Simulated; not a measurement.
Run report: C4H5F3O, molecular dynamics (part 1 of 2)

System: C4H5F3O, SMILES FC1CC(F)C(F)O1.
Method: RKS revPBE/6-31G*.

The geometry comes from this level: PBE0-D4/def2-TZVP. Figures and captions count atoms from 1; the log counts them from 0 in places.

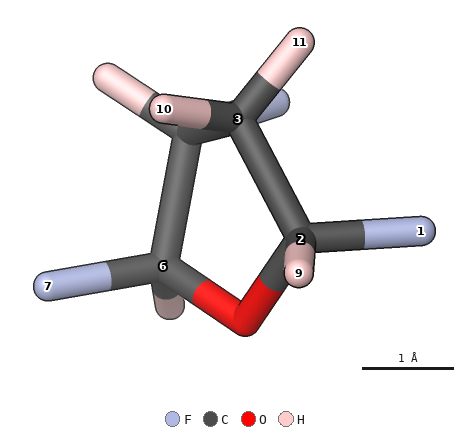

*The structure as given in the input (stick view, seen at a tilt; atoms are numbered from 1 in the order of the input).*

Bond lengths as drawn: C–C 1.51 to 1.52 Å, C–F 1.37 to 1.38 Å, C–H 1.09 Å and C–O 1.38 to 1.40 Å.

**Input file**
```yaml
crystal:
  periodic: [false, false, false]
  atoms:
    - {symbol: F, position_ang: [-1.609973, -1.527929, 0.524355]}
    - {symbol: C, position_ang: [-0.457743, -0.884523, 0.893073]}
    - {symbol: C, position_ang: [0.548906, -0.892065, -0.243821]}
    - {symbol: C, position_ang: [0.261862, 0.414237, -0.951724]}
    - {symbol: F, position_ang: [-0.780599, 0.272873, -1.841502]}
    - {symbol: C, position_ang: [-0.191556, 1.294075, 0.204516]}
    - {symbol: F, position_ang: [0.920628, 1.895233, 0.751878]}
    - {symbol: O, position_ang: [-0.762153, 0.456082, 1.143873]}
    - {symbol: H, position_ang: [-0.119837, -1.352258, 1.819799]}
    - {symbol: H, position_ang: [1.563433, -0.875636, 0.158349]}
    - {symbol: H, position_ang: [0.431305, -1.759255, -0.890904]}
    - {symbol: H, position_ang: [1.112510, 0.844835, -1.480957]}
    - {symbol: H, position_ang: [-0.896383, 2.079432, -0.071934]}
basis:
  gaussian: {orbitals: "6-31G*"}
hamiltonian: {xc: {name: revPBE}}
md: {timestep: 0.5 fs, n_steps: 50, ensemble: nvt_langevin, temperature: 1000, initial_velocities: maxwell_boltzmann, friction: 0.01, seed: 676}
```

Run on 4 threads of Arm Neoverse N1, 23 GiB of memory available, shared host.

Run as:
```bash
dft run in.yaml --threads 4 --pin off --events-out ev --progress --plain --max-ram 11315MiB
```

**Log**
```
Functional definition: revPBE
  name "revPBE"
  cite "Zhang & Yang, Phys. Rev. Lett. 80, 890 (1998) doi:10.1103/PhysRevLett.80.890"
  cite "Perdew, Burke & Ernzerhof, Phys. Rev. Lett. 77, 3865 (1996) doi:10.1103/PhysRevLett.77.3865"
  parameter kappa = 1.245
  parameter beta = 0.06672455060314922
  exchange = pbe_x(kappa = kappa, mu = beta*pi^2/3)
  correlation = pbe_c(beta = beta)
1395 factors; their error is unknown
mean field evaluation 1: about -14416.6909 eV, gradient 5.2e1 eV
mean field evaluation 2: about -14412.6925 eV, gradient 6.9e1 eV
mean field evaluation 4: about -14421.8985 eV, gradient 4.7e0 eV
mean field evaluation 8: about -14421.8106 eV, gradient 4.8e-1 eV
mean field evaluation 16: about -14421.8111 eV, gradient 5.7e-4 eV
mean field -14421.81110226 eV, -529.9917825535 hartree, gradient 4.6e-5 eV, S^2 0.000000; 0 other end points of the search recorded, 0 dependent functions left out
the calculation of the forces begins
reference -14421.81112534 eV, -529.9917834016 hartree; 32, 32 occupied and 98, 98 virtual orbitals, 1395 factors
md step     0: t =     0.00 fs  T =   923.1 K  F+E_penalty+E_count = -14421.81110226 eV  E_kin = 1.551120 eV  (29 SCF iters)
these checks for a lower state are left out or cut short: starts, cluster_reference, orbital_swaps, neighbouring_geometries, increment
1395 factors; their error is unknown
mean field -14421.75120320 eV, -529.9895813036 hartree, gradient 1.3e-5 eV, S^2 0.000000; 0 other end points of the search recorded, 0 dependent functions left out
the calculation of the forces begins
reference -14421.75122613 eV, -529.9895821464 hartree; 32, 32 occupied and 98, 98 virtual orbitals, 1395 factors
md step     1: t =     0.50 fs  T =   868.4 K  F+E_penalty+E_count = -14421.75120320 eV  E_kin = 1.459266 eV  (31 SCF iters)
[... from here on the SCF iterations and repeated set-up lines of each step are left out, up to the last step ...]
md step     2: t =     1.00 fs  T =   843.5 K  F+E_penalty+E_count = -14421.64254481 eV  E_kin = 1.417476 eV  (31 SCF iters)
md step     3: t =     1.50 fs  T =   798.4 K  F+E_penalty+E_count = -14421.52078007 eV  E_kin = 1.341532 eV  (31 SCF iters)
md step     4: t =     2.00 fs  T =   760.1 K  F+E_penalty+E_count = -14421.42613414 eV  E_kin = 1.277277 eV  (31 SCF iters)
md step     5: t =     2.50 fs  T =   718.2 K  F+E_penalty+E_count = -14421.37687982 eV  E_kin = 1.206814 eV  (31 SCF iters)
md step     6: t =     3.00 fs  T =   706.4 K  F+E_penalty+E_count = -14421.37893060 eV  E_kin = 1.187088 eV  (31 SCF iters)
md step     7: t =     3.50 fs  T =   711.2 K  F+E_penalty+E_count = -14421.40183731 eV  E_kin = 1.195085 eV  (32 SCF iters)
md step     8: t =     4.00 fs  T =   672.3 K  F+E_penalty+E_count = -14421.40563307 eV  E_kin = 1.129755 eV  (32 SCF iters)
md step     9: t =     4.50 fs  T =   680.9 K  F+E_penalty+E_count = -14421.37094300 eV  E_kin = 1.144200 eV  (31 SCF iters)
md step    10: t =     5.00 fs  T =   660.1 K  F+E_penalty+E_count = -14421.29450741 eV  E_kin = 1.109210 eV  (31 SCF iters)
md step    11: t =     5.50 fs  T =   640.6 K  F+E_penalty+E_count = -14421.19004232 eV  E_kin = 1.076396 eV  (31 SCF iters)
md step    12: t =     6.00 fs  T =   583.8 K  F+E_penalty+E_count = -14421.07766865 eV  E_kin = 0.981086 eV  (32 SCF iters)
md step    13: t =     6.50 fs  T =   545.1 K  F+E_penalty+E_count = -14420.97529124 eV  E_kin = 0.915927 eV  (32 SCF iters)
md step    14: t =     7.00 fs  T =   487.2 K  F+E_penalty+E_count = -14420.90156962 eV  E_kin = 0.818699 eV  (32 SCF iters)
md step    15: t =     7.50 fs  T =   469.8 K  F+E_penalty+E_count = -14420.87202559 eV  E_kin = 0.789488 eV  (32 SCF iters)
md step    16: t =     8.00 fs  T =   496.4 K  F+E_penalty+E_count = -14420.89271237 eV  E_kin = 0.834139 eV  (32 SCF iters)
md step    17: t =     8.50 fs  T =   512.1 K  F+E_penalty+E_count = -14420.96268883 eV  E_kin = 0.860465 eV  (32 SCF iters)
md step    18: t =     9.00 fs  T =   574.4 K  F+E_penalty+E_count = -14421.06993521 eV  E_kin = 0.965178 eV  (51 SCF iters)
md step    19: t =     9.50 fs  T =   679.1 K  F+E_penalty+E_count = -14421.19946451 eV  E_kin = 1.141181 eV  (32 SCF iters)
md step    20: t =    10.00 fs  T =   739.2 K  F+E_penalty+E_count = -14421.32726410 eV  E_kin = 1.242097 eV  (32 SCF iters)
md step    21: t =    10.50 fs  T =   787.6 K  F+E_penalty+E_count = -14421.42108217 eV  E_kin = 1.323460 eV  (31 SCF iters)
md step    22: t =    11.00 fs  T =   844.6 K  F+E_penalty+E_count = -14421.45577828 eV  E_kin = 1.419186 eV  (31 SCF iters)
md step    23: t =    11.50 fs  T =   812.6 K  F+E_penalty+E_count = -14421.41003938 eV  E_kin = 1.365425 eV  (31 SCF iters)
md step    24: t =    12.00 fs  T =   704.9 K  F+E_penalty+E_count = -14421.30272028 eV  E_kin = 1.184548 eV  (31 SCF iters)
md step    25: t =    12.50 fs  T =   656.0 K  F+E_penalty+E_count = -14421.18318480 eV  E_kin = 1.102264 eV  (31 SCF iters)
md step    26: t =    13.00 fs  T =   612.7 K  F+E_penalty+E_count = -14421.11096120 eV  E_kin = 1.029549 eV  (31 SCF iters)
md step    27: t =    13.50 fs  T =   691.0 K  F+E_penalty+E_count = -14421.12715976 eV  E_kin = 1.161065 eV  (31 SCF iters)
md step    28: t =    14.00 fs  T =   786.1 K  F+E_penalty+E_count = -14421.21615622 eV  E_kin = 1.320893 eV  (32 SCF iters)
md step    29: t =    14.50 fs  T =   860.2 K  F+E_penalty+E_count = -14421.32233279 eV  E_kin = 1.445380 eV  (32 SCF iters)
md step    30: t =    15.00 fs  T =   948.1 K  F+E_penalty+E_count = -14421.39498586 eV  E_kin = 1.593185 eV  (31 SCF iters)
md step    31: t =    15.50 fs  T =   963.6 K  F+E_penalty+E_count = -14421.41070198 eV  E_kin = 1.619148 eV  (31 SCF iters)
md step    32: t =    16.00 fs  T =   969.7 K  F+E_penalty+E_count = -14421.36466523 eV  E_kin = 1.629388 eV  (31 SCF iters)
md step    33: t =    16.50 fs  T =   956.7 K  F+E_penalty+E_count = -14421.26944086 eV  E_kin = 1.607647 eV  (31 SCF iters)
md step    34: t =    17.00 fs  T =   928.0 K  F+E_penalty+E_count = -14421.14952192 eV  E_kin = 1.559461 eV  (32 SCF iters)
md step    35: t =    17.50 fs  T =   847.4 K  F+E_penalty+E_count = -14421.02872688 eV  E_kin = 1.423873 eV  (32 SCF iters)
md step    36: t =    18.00 fs  T =   797.8 K  F+E_penalty+E_count = -14420.93082454 eV  E_kin = 1.340659 eV  (32 SCF iters)
md step    37: t =    18.50 fs  T =   790.8 K  F+E_penalty+E_count = -14420.87425859 eV  E_kin = 1.328828 eV  (32 SCF iters)
md step    38: t =    19.00 fs  T =   763.0 K  F+E_penalty+E_count = -14420.86016775 eV  E_kin = 1.282136 eV  (32 SCF iters)
md step    39: t =    19.50 fs  T =   776.6 K  F+E_penalty+E_count = -14420.88844396 eV  E_kin = 1.305009 eV  (32 SCF iters)
md step    40: t =    20.00 fs  T =   807.0 K  F+E_penalty+E_count = -14420.95388088 eV  E_kin = 1.356111 eV  (32 SCF iters)
md step    41: t =    20.50 fs  T =   876.1 K  F+E_penalty+E_count = -14421.03884002 eV  E_kin = 1.472127 eV  (32 SCF iters)
md step    42: t =    21.00 fs  T =   925.5 K  F+E_penalty+E_count = -14421.12263803 eV  E_kin = 1.555230 eV  (32 SCF iters)
md step    43: t =    21.50 fs  T =   985.3 K  F+E_penalty+E_count = -14421.18748554 eV  E_kin = 1.655625 eV  (33 SCF iters)
md step    44: t =    22.00 fs  T =   959.1 K  F+E_penalty+E_count = -14421.21223418 eV  E_kin = 1.611605 eV  (33 SCF iters)
md step    45: t =    22.50 fs  T =   936.7 K  F+E_penalty+E_count = -14421.18349721 eV  E_kin = 1.573968 eV  (33 SCF iters)
md step    46: t =    23.00 fs  T =   898.3 K  F+E_penalty+E_count = -14421.09669754 eV  E_kin = 1.509534 eV  (33 SCF iters)
md step    47: t =    23.50 fs  T =   774.8 K  F+E_penalty+E_count = -14420.96318612 eV  E_kin = 1.301884 eV  (33 SCF iters)
md step    48: t =    24.00 fs  T =   643.5 K  F+E_penalty+E_count = -14420.82056122 eV  E_kin = 1.081360 eV  (33 SCF iters)
md step    49: t =    24.50 fs  T =   580.0 K  F+E_penalty+E_count = -14420.72307738 eV  E_kin = 0.974606 eV  (33 SCF iters)
these checks for a lower state are left out or cut short: starts, cluster_reference, orbital_swaps, neighbouring_geometries, increment
1395 factors; their error is unknown
mean field -14420.73674639 eV, -529.9523007033 hartree, gradient 1.9e-5 eV, S^2 0.000000; 0 other end points of the search recorded, 0 dependent functions left out
the calculation of the forces begins
reference -14420.73676876 eV, -529.9523015254 hartree; 32, 32 occupied and 98, 98 virtual orbitals, 1395 factors
1395 factors; their error is unknown
mean field evaluation 416: about -14420.7368 eV, gradient 8.9e-3 eV
mean field -14420.73674639 eV, -529.9523007033 hartree, gradient 2.0e-5 eV, S^2 0.000000; 1 other end points of the search recorded, 0 dependent functions left out
the calculation of the forces begins
reference -14420.73676876 eV, -529.9523015254 hartree; 32, 32 occupied and 98, 98 virtual orbitals, 1395 factors
md step    50: t =    25.00 fs  T =   588.0 K  F+E_penalty+E_count = -14420.73674639 eV  E_kin = 0.988022 eV  (52 SCF iters)
```

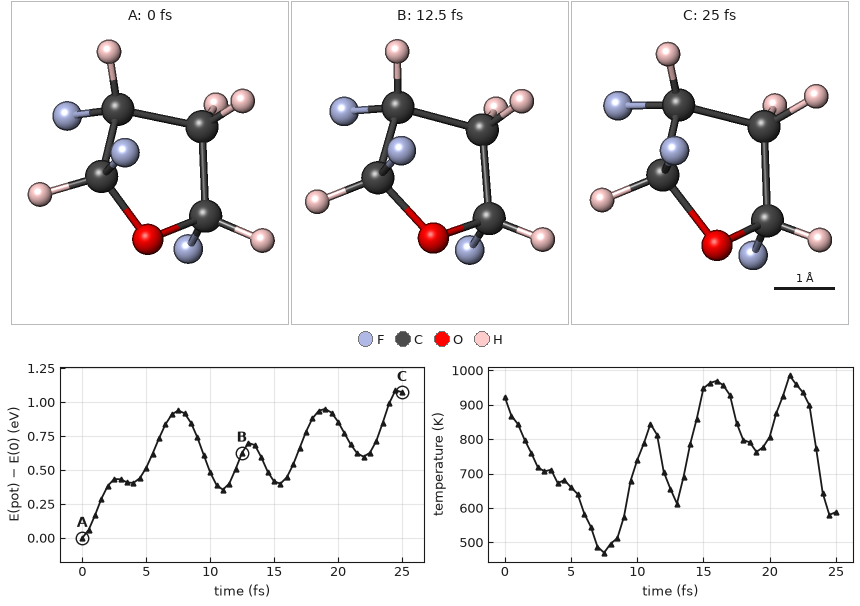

*Frames of the molecular dynamics (ball-and-stick, seen at a tilt) above the curves, on which the letters mark them.*

The trajectory kept here has 51 frames over 25 fs. The temperature starts at 923 K, ranges from 470 to 985 K and averages 820 K over the second half. The potential energy ends 1.074 eV above its first value. After an unweighted best fit of the last frame on the first, the root-mean-square displacement is 0.17 Å, and H10 has moved furthest (0.30 Å).

```
Total energy: -14420.73676876 eV, -529.9523015254 hartree
Atom 0 at    -1.484895    -1.837096     0.603932 Å, force    -0.177896     0.958960    -0.252444 eV/Å
Atom 1 at    -0.406680    -0.997226     0.940913 Å, force    -0.938620     2.686859    -4.449992 eV/Å
Atom 2 at     0.632787    -0.897784    -0.271752 Å, force     0.411938     0.737838     0.568300 eV/Å
Atom 3 at     0.268234     0.465138    -0.982230 Å, force    -2.387916    -1.399773     1.291453 eV/Å
Atom 4 at    -0.768578     0.352335    -1.999315 Å, force     1.100897    -0.361959     1.196368 eV/Å
Atom 5 at    -0.316081     1.258259     0.209184 Å, force    -1.768465     0.375177     1.433135 eV/Å
Atom 6 at     0.632173     2.146598     0.668222 Å, force     0.350097    -0.112273     0.264587 eV/Å
Atom 7 at    -0.727851     0.363390     1.376160 Å, force     0.921472    -0.607265    -3.175224 eV/Å
Atom 8 at    -0.025996    -1.430573     1.722421 Å, force     2.572008    -2.688613     4.998818 eV/Å
Atom 9 at     1.731204    -1.019492     0.071759 Å, force    -1.384643     0.951701    -0.039087 eV/Å
Atom 10 at     0.571915    -1.736493    -0.935240 Å, force    -0.667883    -0.806452    -0.790854 eV/Å
Atom 11 at     1.006419     1.088393    -1.394344 Å, force     1.681452     0.560680    -0.827970 eV/Å
Atom 12 at    -1.227087     1.858378    -0.018012 Å, force     0.287558    -0.294880    -0.217090 eV/Å
Dipole moment:     0.474588    -0.089794    -0.112424 e Å
```

**Trajectory as extended XYZ (Å, eV, eV/Å), 16 of the 51 frames kept, from step=0 to step=50**
```
13
Properties=species:S:1:pos:R:3:forces:R:3 step=0 time_fs=0.0 energy=-14421.81110 temperature=923.1
F    -1.6100   -1.5279    0.5244   -0.8488  -0.5348  -0.2725
C    -0.4577   -0.8845    0.8931    0.2344  -0.3565   0.1365
C     0.5489   -0.8921   -0.2438    0.3146  -0.2031  -0.0452
C     0.2619    0.4142   -0.9517    0.3339   0.1028  -0.1198
F    -0.7806    0.2729   -1.8415   -0.7533  -0.1421  -0.6316
C    -0.1916    1.2941    0.2045   -0.1167   0.2979  -0.3301
F     0.9206    1.8952    0.7519    0.8555   0.5099   0.3966
O    -0.7622    0.4561    1.1439   -0.6414   0.3534   0.8917
H    -0.1198   -1.3523    1.8198    0.1896  -0.1445   0.3820
H     1.5634   -0.8756    0.1583    0.3779  -0.0073   0.1316
H     0.4313   -1.7593   -0.8909   -0.0055  -0.3176  -0.2317
H     1.1125    0.8448   -1.4810    0.3733   0.1690  -0.1868
H    -0.8964    2.0794   -0.0719   -0.3134   0.2731  -0.1206
13
Properties=species:S:1:pos:R:3:forces:R:3 step=3 time_fs=1.5 energy=-14421.52078 temperature=798.4
F    -1.6008   -1.5453    0.5225   -0.6274  -0.4705  -0.0390
C    -0.4411   -0.9009    0.9032   -1.0539   1.3107  -2.4492
C     0.5381   -0.8802   -0.2514    1.0632   0.4863   1.7625
C     0.2534    0.4216   -0.9551   -0.5409  -0.6308   1.1818
F    -0.7709    0.2812   -1.8406   -1.1065  -0.1525  -1.1547
C    -0.2142    1.2991    0.2072    0.1002   0.1645  -0.6717
F     0.9024    1.9051    0.7435    0.7453   0.6832   0.3843
O    -0.7488    0.4503    1.1476   -0.9543   0.2878   1.1034
H    -0.1286   -1.3019    1.7936    1.0080  -1.4317   2.5849
H     1.5487   -0.8955    0.1962    0.1282   0.2853  -0.2070
H     0.4566   -1.7470   -0.8255   -0.2633  -1.6768  -1.4686
H     1.1113    0.7869   -1.4302    1.5848   1.0369  -1.1257
H    -0.9396    2.0710   -0.0921   -0.0834   0.1077   0.0991
13
Properties=species:S:1:pos:R:3:forces:R:3 step=7 time_fs=3.5 energy=-14421.40184 temperature=711.2
F    -1.5910   -1.5705    0.5200   -0.2014  -0.2192   0.2403
C    -0.4187   -0.9144    0.9086   -1.5715   1.1084  -1.2830
C     0.5235   -0.8661   -0.2522    1.5694  -1.0626   1.7054
C     0.2381    0.4334   -0.9587    0.3447  -0.7345   1.5545
F    -0.7615    0.2915   -1.8418   -1.5214  -0.1638  -1.7489
C    -0.2452    1.3075    0.2128    0.3889   0.1714  -1.2645
F     0.8777    1.9181    0.7309    0.6323   0.9050   0.4169
O    -0.7305    0.4427    1.1514   -1.3995   0.1911   1.4627
H    -0.1178   -1.2915    1.8493    0.6318  -1.0151   1.2223
H     1.5288   -0.9299    0.2260    0.0672   0.6374  -0.4835
H     0.4649   -1.7854   -0.7881   -0.2913  -0.7980  -1.1889
H     1.1516    0.7300   -1.4030    1.0937   1.1806  -1.0360
H    -0.9969    2.0687   -0.1116    0.2572  -0.2008   0.4026
```

Run time: the run behind this (13 atoms in its input) needed 2.3 min (wall time) on 4 threads of Arm Neoverse N1. The machine was shared, so the time is rough. The program was a development build.
